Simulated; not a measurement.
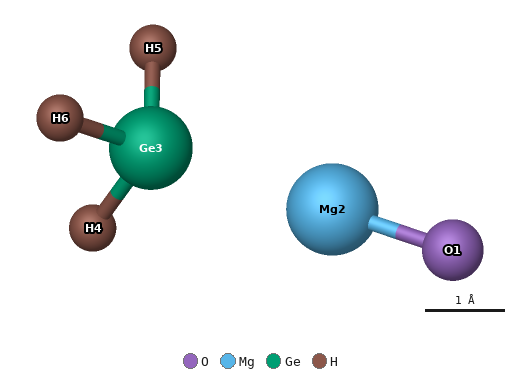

*The input geometry (ball-and-stick view, seen at a tilt; atoms are numbered from 1 in the order of the input). Sticks mark near contacts.*

**Run report: GeMgH$_{3}$O (charge −1), single-point calculation**

- system: GeMgH$_{3}$O, charge −1
- method: RKS wB97M-V/def2-TZVPPD

The geometry is a minimum found at another level. The geometry comes from this level: PBE0-D4/def2-TZVPD.

The input:
```yaml
crystal:
  periodic: [false, false, false]
  atoms:
    - {symbol: O, position_ang: [0.371201, -3.380996, 1.187144]}
    - {symbol: Mg, position_ang: [0.188934, -1.725025, 0.605425]}
    - {symbol: Ge, position_ang: [-0.084854, 0.771599, -0.271018]}
    - {symbol: H, position_ang: [-1.312808, 1.078113, -1.192816]}
    - {symbol: H, position_ang: [1.080665, 1.359882, -1.135325]}
    - {symbol: H, position_ang: [-0.243149, 1.896428, 0.806589]}
basis:
  gaussian: {orbitals: "def2-TZVPPD.json"}
total_charge: -1
hamiltonian: {xc: {name: wB97M-V}}
```

Run as:
```bash
dft run in.yaml --threads 2 --pin off --events-out ev --progress --plain --max-ram 4352MiB
```

Output:
```
Functional definition: wB97M-V
  name "wB97M-V"
  cite "Mardirossian & Head-Gordon, J. Chem. Phys. 144, 214110 (2016) doi:10.1063/1.4952647"
  cite "Becke, J. Chem. Phys. 107, 8554 (1997) doi:10.1063/1.475007"
  cite "Vydrov & Van Voorhis, J. Chem. Phys. 133, 244103 (2010) doi:10.1063/1.3521275"
  # Of w^i u^j: cxij and so on, Table III.
  parameter omega = 0.3/bohr
  parameter cx = 0.15
  parameter cx01 = 1.007
  parameter cx10 = 0.259
  parameter css00 = 0.443
  parameter css04 = -1.437
  parameter css10 = -4.535
  parameter css20 = -3.390
  parameter css43 = 4.278
  parameter cos00 = 1.000
  parameter cos10 = 1.358
  parameter cos20 = 2.924
  parameter cos21 = -8.812
  parameter cos60 = -1.390
  parameter cos61 = 9.142
  parameter b = 6.0
  parameter c = 0.01
  gx(w, u) = 1 - cx + cx01*u + cx10*w
  gss(w, u) = css00 + css04*u^4 + css10*w + css20*w^2 + css43*w^4*u^3
  gos(w, u) = cos00 + cos10*w + (cos20 + cos21*u)*w^2 + (cos60 + cos61*u)*w^6
  exchange = spin_sum(e_x_unif_sr(omega)*gx(b97_w, b97_u_x)) + cx*exact_x_sr(omega) + exact_x_lr(omega)
  correlation = spin_sum(e_c_pw_mod_same_spin*gss(b97_w, b97_u_same))
      + integral(e_c_pw_mod_opposite_spin*gos(b97_w_opposite, b97_u_opposite)) + vv10(b, c)
1083 factors; their error is unknown
324 factors; integrals over basis functions are off by at most 3.0e-5 eV
mean field evaluation 1: about -64050.4128 eV, gradient 4.5e1 eV
mean field evaluation 2: about -63966.8630 eV, gradient 1.8e2 eV
mean field evaluation 4: about -64055.3271 eV, gradient 1.1e1 eV
mean field evaluation 8: about -64055.5020 eV, gradient 1.6e-1 eV
mean field evaluation 16: about -64055.6623 eV, gradient 1.9e-4 eV
mean field -64055.66226350 eV, -2354.0021696962 hartree, gradient 5.8e-5 eV, S^2 0.000000; 0 other end points of the search recorded, 0 dependent functions left out
reference -64055.66233014 eV, -2354.0021721451 hartree; 28, 28 occupied and 152, 152 virtual orbitals, 1083 factors
Total energy: -64055.66233014 eV, -2354.0021721451 hartree
```

Results in brief:

```csv
quantity,value
outcome,converged
total energy,−64055.6623 eV
SCF solution under orbital rotations,stable
hardware,"2 threads of Arm Neoverse V2, 23 GiB of memory available, shared host"
wall time,13 s (CPU time 24 s)
peak memory,0.53 GiB
```
